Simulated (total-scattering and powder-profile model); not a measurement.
# Preferred orientation in the powder pattern of Ti₂NiS₄

Ti₂NiS₄ (space group C2/m, No. 12), with a = 12.752 Å, b = 3.411 Å, c = 5.899 Å and β = 117.4° (computed by DFT). The lines were simulated for Mo Kα₁ and Kα₂ radiation, once for crystallites that point in all directions alike and once for a sample with a preferred orientation. Lines that stand closer than their width are drawn as one, and each pattern is scaled to its own strongest.

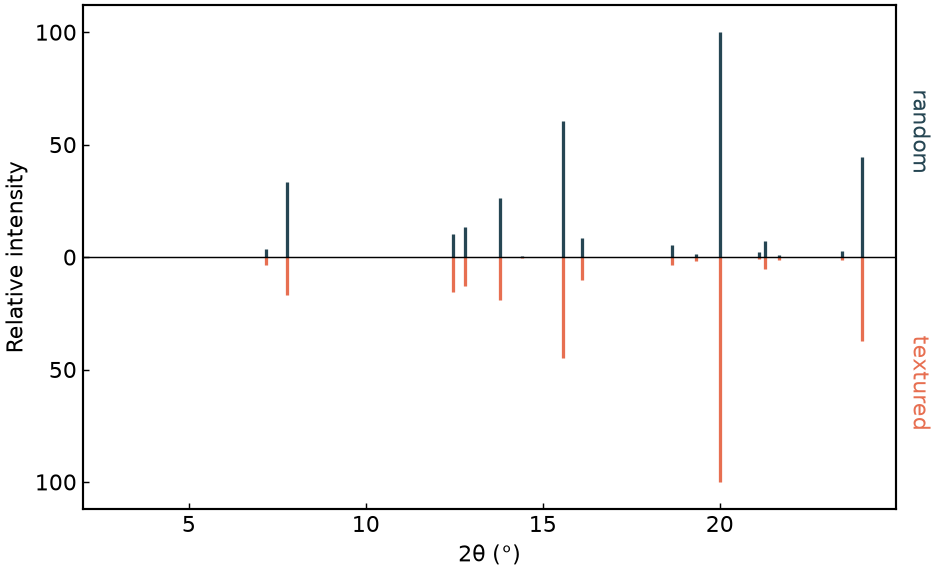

The clearest sign is the peak at 7.8°, (201̄) and (001): 33 % of the strongest in the random powder, 17 % in the textured one. The texture follows the March–Dollase function with parameter 1.5, over 1: crystallites lie mostly with (001) planes standing on the sample's surface, as needles do, and reflections of planes near to (001) lose. All lines stay in place. Only the intensities mislead, for instance when they are used to find atomic positions or phase fractions. Whether Ti₂NiS₄ takes this structure at room conditions isn't tested here.
